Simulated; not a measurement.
**Run report: La9EuAl5Ge15, single-point calculation (part 1 of 2)**

La9EuAl5Ge15 (defect cell, 30 atoms in the cell), computed with DFT r2SCAN, scalar-relativistic, plane waves, PAW, spin-polarised.

The structure derives from a Materials Project entry. It belongs to a series of runs on one base structure; here: search for the state of the open shells. Figures and captions count atoms from 1; the log counts them from 0 in places.

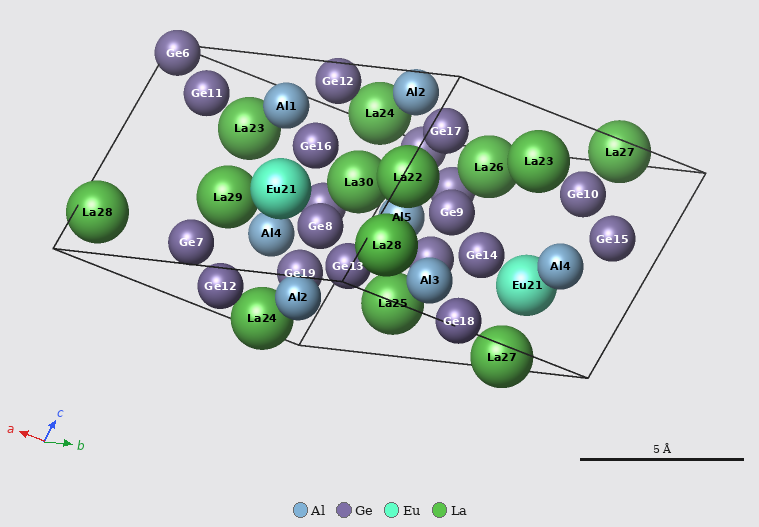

Figure 1. The input geometry (spheres-only view of the cell of the calculation, seen at an oblique angle; atoms are numbered from 1 in the order of the input). An atom can appear more than once, as a periodic image.

**Results in brief**

```csv
quantity,value
outcome,converged
electrons treated,341
free energy,−132432.6087 eV
Fermi energy,10.924 eV
gap on the k-point mesh,0.23 eV
net moment of the cell,7.00 μB
integrated absolute moment,8.95 μB
largest force (length of the vector),2.412 eV/Å
hardware,"8 threads of Intel Xeon (Granite Rapids), 32 GiB of memory available, shared host"
wall time,14 s (CPU time 100 s)
peak memory,2.3 GiB
```

**Notes**

The k-point mesh is coarse (a preliminary or cheap run), so energies and forces are approximate. The electronic state found may not be the lowest one. The program warns: the state was not tested for a lower one. So coarse a mesh can miss the band edges, so the true gap of this method can be much smaller, or zero.

**Input file**
```yaml
crystal:
  lattice:
    - [-8.7109820235, 4.5803533146, 0.0]
    - [6.5332365176, 2.2901766573, 7.2131076599]
    - [6.5332365176, 2.2901766573, -7.2131076599]
  atoms:
    - { symbol: Al, position: [0.9, 0.3921423665, 0.8078576335] }
    - { symbol: Al, position: [0.6984452356, 0.5909730238, -1.35746e-05] }
    - { symbol: Al, position: [0.5, 0.7921423665, 0.2078576335] }
    - { symbol: Al, position: [0.2944817299, 0.9897658712, 0.404850882] }
    - { symbol: Al, position: [0.1, 0.1921423665, 0.6078576335] }
    - { symbol: Ge, position: [1.0, 0.0385972036, 0.9614027964] }
    - { symbol: Ge, position: [0.8023100614, 0.2430533981, 0.1629042217] }
    - { symbol: Ge, position: [0.6082422023, 0.4420719789, 0.3658672539] }
    - { symbol: Ge, position: [0.4037282821, 0.6434364613, 0.5613850589] }
    - { symbol: Ge, position: [0.206651985, 0.8423934716, 0.7748103479] }
    - { symbol: Ge, position: [1.0, 0.2085563001, 0.7914436999] }
    - { symbol: Ge, position: [0.7984617992, 0.4157785188, 0.9798075409] }
    - { symbol: Ge, position: [0.5970846735, 0.5964430324, 0.2011736727] }
    - { symbol: Ge, position: [0.3903220862, 0.8063623447, 0.3853561181] }
    - { symbol: Ge, position: [0.1954106876, 0.0099433356, 0.5904383278] }
    - { symbol: Ge, position: [0.9016178266, 0.5640831322, 0.639603952] }
    - { symbol: Ge, position: [0.7, 0.7612565779, 0.8387434221] }
    - { symbol: Ge, position: [0.5, 0.9612565779, 0.0387434221] }
    - { symbol: Ge, position: [0.3, 0.1612565779, 0.2387434221] }
    - { symbol: Ge, position: [0.1002002043, 0.3662130175, 0.4303679361] }
    - { symbol: Eu, position: [1.0096436684, 0.6366311703, 0.390322559], spin: 6.0 }
    - { symbol: La, position: [0.8, 0.821673918, 0.578326082] }
    - { symbol: La, position: [0.6, 0.021673918, 0.778326082] }
    - { symbol: La, position: [0.4, 0.221673918, 0.978326082] }
    - { symbol: La, position: [0.2, 0.421673918, 0.178326082] }
    - { symbol: La, position: [0.3, 0.5777736338, 0.8222263662] }
    - { symbol: La, position: [0.1, 0.7777736338, 0.0222263662] }
    - { symbol: La, position: [0.9, 0.9777736338, 0.2222263662] }
    - { symbol: La, position: [0.7, 0.1777736338, 0.4222263662] }
    - { symbol: La, position: [0.5, 0.3777736338, 0.6222263662] }
basis:
  ecutwfc: 500
  xc_grid: 3
kpoints:
  mp_grid: { grid: [1, 1, 1], shift: [0.0, 0.0, 0.0] }
hamiltonian:
  xc: r2scan
scf:
  occupations: { method: gaussian, width: 0.05 }
output:
  forces: true
  stress: false
  eigenvalues: true
  populations: true
  hubbard: { sites: [{ species: Eu, l: f }] }
magnetization:
  spin_polarized: true
```

Launch command:
```bash
dft run input.yaml --threads 8 --pin off --max-ram 14336MiB --backend cpu --events-out ev --progress --plain --runs-dir out
```

**Output**
```
Warning: where an SCF of this run starts from atoms to list the orders of its open shells, Eu (site 20, from 0) starts with 6.32 μB on its 4f shell, in the place of the 6.00 μB that the deck gives it: an open f shell starts with all that it can hold by Hund's first rule. To start from spheres of the given moment, type scf.initial_density.shell_occupations: []
Eu: projections on atomic orbitals take those of the free atom [Kr 4d10] 4f7 5s2 5p6 5d0 6s2, of charge +0.00 (hamiltonian.pseudopotentials.projection_atoms); the dataset's partial waves leave at most 1.0e-3 of an orbital's norm unspanned inside its sphere
La: projections on atomic orbitals take those of the free atom [Kr 4d10] 4f0 5s2 5p6 5d1 6s2, of charge +0.00 (hamiltonian.pseudopotentials.projection_atoms); the dataset's partial waves leave at most 1.9e-5 of an orbital's norm unspanned inside its sphere
Engine: dft, x86_64-unknown-linux-gnu
Pseudopotentials: kind: paw
Pseudopotential: Al, paw, valence charge 3, recommended cutoff 500 eV (meta_gga), Al.paw
Pseudopotential: Ge, paw, valence charge 14, recommended cutoff 500 eV (meta_gga), Ge.paw
Pseudopotential: Eu, paw, valence charge 17, recommended cutoff 500 eV (meta_gga), Eu.paw
Pseudopotential: La, paw, valence charge 11, recommended cutoff 500 eV (meta_gga), La.paw
Functional definition: r2SCAN
  parameter k0 = 0.174
  parameter k1 = 0.065
  parameter a1 = 4.9479
  exchange = r2scan_x(k0 = k0, k1 = k1, a1 = a1)
  correlation = r2scan_c
Crystal: 30 atoms, lattice volume = 719.496 Å³
Basis set: ecut = 500 eV, 18279 PW (Γ), exchange–correlation on 216×225×225 points (27 copies of the dense FFT grid, shifted against one another)
Bands: 209, of which v1, the nominal top of the filled ones, is band 171 counted from 1 (170 counted from 0)
Symmetry: 1 space group operations
Space group: P1 (ITA 1), of the structure as read, at distance tolerance 9.0e-5 Å
Magnetic group: BNS 1.1 (UNI 1), of the structure as read, at distance tolerance 9.0e-5 Å
k-points: 1
Non-local potential: Al, projectors of the file, l = 0: 2, l = 1: 2, l = 2: 1
Non-local potential: Ge, projectors of the file, l = 0: 2, l = 1: 2, l = 2: 3, l = 3: 1
Non-local potential: Eu, projectors of the file, l = 0: 3, l = 1: 2, l = 2: 2, l = 3: 3
Non-local potential: La, projectors of the file, l = 0: 3, l = 1: 2, l = 2: 2, l = 3: 3
PAW form: soft (Blöchl's): semilocal exchange-correlation on the pseudo side does not see the compensation charge
PAW frozen core: Al, regenerated for the run's functional (the file was generated under x = pbe(κ = 0.804, μ = 0.2195149727645171), c = pbe(β = 0.06672455060314922))
PAW frozen core: Ge, regenerated for the run's functional (the file was generated under x = pbe(κ = 0.804, μ = 0.2195149727645171), c = pbe(β = 0.06672455060314922))
PAW frozen core: Eu, regenerated for the run's functional (the file was generated under x = pbe(κ = 0.804, μ = 0.2195149727645171), c = pbe(β = 0.06672455060314922))
PAW frozen core: La, regenerated for the run's functional (the file was generated under x = pbe(κ = 0.804, μ = 0.2195149727645171), c = pbe(β = 0.06672455060314922))
PAW one-centre angular grid: Al, 302 points (default); XC on 160 Gauss nodes
PAW one-centre angular grid: Ge, 590 points (default); XC on 160 Gauss nodes
PAW one-centre angular grid: Eu, 2702 points (default); XC on 160 Gauss nodes
PAW one-centre angular grid: La, 974 points (default); XC on 160 Gauss nodes
Initial density: superposition of atomic densities (chi_scale 0.1, normalization cell, long waves kept (reshape's long-wave potential 0.07 eV rms))
Starting moments: Σ|m| = 6 μB on 1 of 30 sites
Initial wavefunctions: pseudopotential atomic-orbital guess
Functional: x = r2scan, c = r2scan; τ floored in thin density (d = 2e-4 eV/Å³)
SCF iter   1: F=—  HF=-132434.104849 eV  |F-HF|=—  |Δ(HF+E_count)|=         —  Δρ=1.82e-2 (↑1.72e-2 ↓1.82e-2)  dr2=1.97e1  dr2_τ=3.73e-2  dr2_m=1.13e-1  M=6.541 μB ∫|m|=6.634 μB  β_m=1.00  ethr=3.10e-3  ⟨swp⟩=7.0  Hψ=1610  notcnv=0  defer=1
Mixer restart at iter 1: flushing history
preconditioner: auto → Resta (q_TF=auto, 2.409 Å⁻¹)  ε∞=3.1  [insulator: Δε(μ)=0.070 eV  Ē_g=17.134 eV  σ=0.050 eV  W_gap=0.66  n_scr=168 (ndim 8)  ℏωp=24.8 eV  f_vac=0.000  D(μ)=24.68/eV (n_scr^D=174)  ε∞_Penn≈3.1]
spin=Collinear: Resta preconditioning applied to the charge; magnetization (m = ρ↑ − ρ↓) channel mixes plain (no charge-response kernel on spin).
SCF iter   2: F=—  HF=-132432.113472 eV  |F-HF|=—  |Δ(HF+E_count)|=    1.99e0  Δρ=1.14e-2 (↑1.14e-2 ↓1.14e-2)  dr2=4.64e0  dr2_τ=1.23e-2  dr2_m=4.12e-2  M=6.641 μB ∫|m|=6.930 μB  β_m=1.00  ethr=3.10e-3  ⟨swp⟩=4.0  Hψ=598  notcnv=0  defer=63  κ⁻¹=1.0e0(r=1)
SCF iter   3: F=—  HF=-132431.787348 eV  |F-HF|=—  |Δ(HF+E_count)|=   3.26e-1  Δρ=6.18e-3 (↑6.12e-3 ↓6.18e-3)  dr2=9.16e-1  dr2_τ=6.56e-3  dr2_m=1.06e-3  M=6.709 μB ∫|m|=7.338 μB  β_m=1.00  ethr=1.36e-3  ⟨swp⟩=4.0  Hψ=699  notcnv=0  defer=63  κ⁻¹=2.7e-2(r=2)
SCF iter   4: F=—  HF=-132432.185534 eV  |F-HF|=—  |Δ(HF+E_count)|=   3.98e-1  Δρ=3.02e-3 (↑3.02e-3 ↓2.84e-3)  dr2=2.00e-1  dr2_τ=1.27e-3  dr2_m=2.17e-3  M=6.904 μB ∫|m|=7.832 μB  β_m=1.00  ethr=2.69e-4  ⟨swp⟩=4.5  Hψ=792  notcnv=0  defer=63  κ⁻¹=1.0e-2(r=3)
SCF iter   5: F=—  HF=-132432.393371 eV  |F-HF|=—  |Δ(HF+E_count)|=   2.08e-1  Δρ=1.86e-3 (↑1.86e-3 ↓1.31e-3)  dr2=7.23e-2  dr2_τ=2.38e-4  dr2_m=2.03e-3  M=6.998 μB ∫|m|=8.273 μB  β_m=1.00  ethr=5.86e-5  ⟨swp⟩=4.0  Hψ=822  notcnv=0  defer=63  κ⁻¹=2.0e-3(r=4)
SCF iter   6: F=—  HF=-132432.471241 eV  |F-HF|=—  |Δ(HF+E_count)|=   7.79e-2  Δρ=1.38e-3 (↑1.38e-3 ↓9.47e-4)  dr2=3.83e-2  dr2_τ=2.58e-4  dr2_m=8.51e-4  M=7.000 μB ∫|m|=8.542 μB  β_m=1.00  ethr=2.12e-5  ⟨swp⟩=3.0  Hψ=788  notcnv=0  defer=63  κ⁻¹=3.7e-4(r=5)
SCF iter   7: F=—  HF=-132432.552839 eV  |F-HF|=—  |Δ(HF+E_count)|=   8.16e-2  Δρ=6.49e-4 (↑6.49e-4 ↓6.20e-4)  dr2=8.28e-3  dr2_τ=1.30e-4  dr2_m=2.04e-4  M=7.000 μB ∫|m|=8.821 μB  β_m=1.00  ethr=1.12e-5  ⟨swp⟩=3.0  Hψ=906  notcnv=0  defer=63  κ⁻¹=7.5e-5(r=6)
SCF iter   8: F=—  HF=-132432.583039 eV  |F-HF|=—  |Δ(HF+E_count)|=   3.02e-2  Δρ=4.78e-4 (↑4.78e-4 ↓2.84e-4)  dr2=2.78e-3  dr2_τ=2.58e-5  dr2_m=1.53e-4  M=7.000 μB ∫|m|=8.830 μB  β_m=1.00  ethr=2.43e-6  ⟨swp⟩=3.0  Hψ=829  notcnv=0  defer=63  κ⁻¹=2.8e-5(r=7)
SCF iter   9: F=—  HF=-132432.597282 eV  |F-HF|=—  |Δ(HF+E_count)|=   1.42e-2  Δρ=3.25e-4 (↑3.25e-4 ↓2.12e-4)  dr2=1.28e-3  dr2_τ=1.42e-5  dr2_m=6.86e-5  M=7.000 μB ∫|m|=8.864 μB  β_m=1.00  ethr=8.14e-7  ⟨swp⟩=3.0  Hψ=858  notcnv=0  defer=63  κ⁻¹=1.4e-5(r=8)
SCF iter  10: F=—  HF=-132432.605915 eV  |F-HF|=—  |Δ(HF+E_count)|=   8.63e-3  Δρ=1.72e-4 (↑1.72e-4 ↓1.35e-4)  dr2=4.59e-4  dr2_τ=4.09e-6  dr2_m=1.17e-5  M=7.000 μB ∫|m|=8.887 μB  β_m=1.00  ethr=3.76e-7  ⟨swp⟩=4.0  Hψ=882  notcnv=0  defer=63  κ⁻¹=1.4e-5(r=8)
SCF iter  11: F=—  HF=-132432.608292 eV  |F-HF|=—  |Δ(HF+E_count)|=   2.38e-3  Δρ=6.84e-5 (↑6.84e-5 ↓6.18e-5)  dr2=8.48e-5  dr2_τ=4.86e-7  dr2_m=9.63e-7  M=7.000 μB ∫|m|=8.913 μB  β_m=1.00  ethr=1.35e-7  ⟨swp⟩=3.5  Hψ=1061  notcnv=0  defer=63  κ⁻¹=2.3e-5(r=8)
SCF iter  12: F=—  HF=-132432.608632 eV  |F-HF|=—  |Δ(HF+E_count)|=   3.40e-4  Δρ=3.68e-5 (↑3.68e-5 ↓2.83e-5)  dr2=1.54e-5  dr2_τ=9.65e-8  dr2_m=4.43e-7  M=7.000 μB ∫|m|=8.926 μB  β_m=1.00  ethr=2.49e-8  ⟨swp⟩=3.5  Hψ=971  notcnv=0  defer=63  κ⁻¹=3.2e-5(r=8)
SCF iter  13: F=—  HF=-132432.608690 eV  |F-HF|=—  |Δ(HF+E_count)|=   5.86e-5  Δρ=2.30e-5 (↑2.30e-5 ↓1.69e-5)  dr2=5.83e-6  dr2_τ=3.47e-8  dr2_m=2.75e-7  M=7.000 μB ∫|m|=8.926 μB  β_m=1.00  ethr=4.52e-9  ⟨swp⟩=3.5  Hψ=777  notcnv=0  defer=63  κ⁻¹=5.5e-5(r=8)
SCF iter  14: F=—  HF=-132432.608701 eV  |F-HF|=—  |Δ(HF+E_count)|=   1.09e-5  Δρ=1.67e-5 (↑1.67e-5 ↓1.21e-5)  dr2=2.54e-6  dr2_τ=1.52e-8  dr2_m=2.94e-7  M=7.000 μB ∫|m|=8.928 μB  β_m=1.00  ethr=1.71e-9  ⟨swp⟩=3.5  Hψ=1117  notcnv=0  defer=63  κ⁻¹=4.7e-5(r=8)
SCF iter  15: F=—  HF=-132432.608714 eV  |F-HF|=—  |Δ(HF+E_count)|=   1.29e-5  Δρ=1.19e-5 (↑1.19e-5 ↓5.87e-6)  dr2=1.35e-6  dr2_τ=4.83e-9  dr2_m=1.65e-7  M=7.000 μB ∫|m|=8.924 μB  β_m=1.00  ethr=7.44e-10  ⟨swp⟩=4.5  Hψ=1158  notcnv=0  defer=63  κ⁻¹=1.5e-4(r=8)
SCF iter  16: F=—  HF=-132432.608719 eV  |F-HF|=—  |Δ(HF+E_count)|=   4.38e-6  Δρ=4.44e-6 (↑4.44e-6 ↓2.69e-6)  dr2=2.27e-7  dr2_τ=1.32e-9  dr2_m=1.33e-8  M=7.000 μB ∫|m|=8.926 μB  β_m=1.00  ethr=3.96e-10  ⟨swp⟩=3.5  Hψ=816  notcnv=0  defer=63  κ⁻¹=1.1e-4(r=8)
SCF iter  17: F=—  HF=-132432.608720 eV  |F-HF|=—  |Δ(HF+E_count)|=   9.78e-7  Δρ=2.45e-6 (↑2.45e-6 ↓1.73e-6)  dr2=5.98e-8  dr2_τ=4.31e-10  dr2_m=5.55e-9  M=7.000 μB ∫|m|=8.926 μB  β_m=1.00  ethr=6.66e-11  ⟨swp⟩=3.5  Hψ=822  notcnv=0  defer=63  κ⁻¹=4.0e-5(r=8)
SCF iter  18: F=-132432.608720 eV  HF=-132432.608720 eV  |F-HF|=3.44e-8  |Δ(HF+E_count)|=   3.60e-7  Δρ=1.86e-6 (↑1.86e-6 ↓1.09e-6)  dr2=2.64e-8  dr2_τ=1.42e-10  dr2_m=5.88e-9  M=7.000 μB ∫|m|=8.926 μB  ethr=1.76e-11  ⟨swp⟩=18.0  Hψ=3130  notcnv=0
SCF 1 converged in 18 iterations: F = -132432.608720 eV  dr2 = 2.64e-8
  greatest PAW one-centre occupation: 0.998 electrons in one spin orbital (limit 2), on the Ge atom at site 9 (counted from 0), in its partial waves of l = 2
```

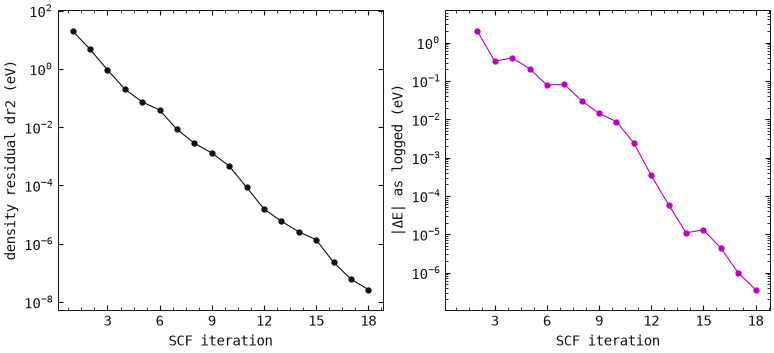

Figure 2. Convergence of the self-consistent field: density residual dr2 and size of the energy change against the SCF iteration. The residual falls at every step.

```
this state was not tested for a lower state beside it, because the mixer in use, unlike msr1, does not test its closes by its own steps (another_mixer; see scf.mixing.algorithm and scf.lower_state_search)
SCF converged after 18 iterations
Magnetization: 7.0000 μB (174.0000 up, 167.0000 down)
Absolute magnetization: 8.9534 μB (∫|ρ↑−ρ↓|, with the PAW one-centre terms)
Spin contamination: 0.8623 ħ² per cell (⟨S²⟩ above its minimum at these occupations)
Per-site moments (μB) at R_I (Å): [(-4.946230664621415e-5, 0.9951724995909134), (-0.0025993045344682173, 0.9866718773890765), (-0.002006573096687636, 1.0063671862590124), (-0.0021169403202893912, 1.004625771206761), (0.0011651872769322, 1.0080972862601931), (0.006635386009436756, 1.0113949401879128), (-0.008921963082210039, 1.0261659560221377), (-0.01892951970545095, 0.9499269651581986), (0.005893851032260549, 1.0093151458508771), (0.008569191071207504, 1.012744081739844), (-0.00023913150636259572, 1.0113949401879128), (-0.0029045271608923004, 0.9951724995909134), (-0.002768326497955201, 0.9499269651581986), (-0.004876279835128013, 1.0093151458508771), (-0.0036815446790835565, 1.0080972862601931), (-0.0012002978342302492, 1.0122464333805536), (0.023728365814430313, 0.9866718773890765), (0.000995593536455347, 1.0063671862590124), (-0.013654891652115168, 1.004625771206761), (-0.008317522959958643, 1.0261659560221377), (6.788378591497136, 1.2905857742680202), (0.028818695883637415, 1.3037575632387726), (0.0193946720165041, 1.3108265419719203), (-0.01287231684436669, 1.310826541971921), (-0.026698427049634623, 1.2752899472639787), (0.023834851472107753, 1.3079211152164745), (0.015583462719891025, 1.2766943252655838), (-0.004785654678895668, 1.3125880649508632), (-0.025341721528995758, 1.3050249732247807), (-0.009288462289199285, 1.3162937334049654)]
Free energy (F): -132432.608720 eV
Harris-Foulkes:  -132432.608720 eV  (|F-HF|=3.44e-8)
Internal energy: -132432.608553 eV  (E = F + TS)
E sigma→0 (E₀):  -132432.608636 eV
Entropy (-TS):   -0.000167 eV (-0.006 meV/atom)
Fermi energy:    10.924165 eV
--- Per-component energies (eV) ---
  E_band       = -2278.075391
  E_kinetic    = 3862.152483
  E_local      = -44354.643991  (includes V_loc(G=0)·N_el)
  E_nonlocal   = 7650.071089
  E_hartree    = 19468.559970
  E_xc         = -2590.857775
  E_vxc        = -2855.152684  (∫ρ·V_xc dr)
  E_paw        = -88210.508840  (= ΣΔE_a)
  E_vpaw       = -5666.916699  (= ΣTr[D̂ρ^β])
  E_aug_tail   = 0.000240  (compensation charges beyond the density's cutoff)
  E_vtau       = 149.290734  (kinetic-family band-sum trace: ∫τ·v_τ [+ j·A + Jᵃ·Aᵃ] dr)
  E_ewald      = -28241.692057
  E_core_change = -15.689671  (= ΣΔE_core)
  E_smearing   = -0.000167  (= −TS)
  E_closure    = -0.000000  (closes the sum)
  Σ components = -132432.608720   (vs F -132432.608720, Δ=0.00e0)
```
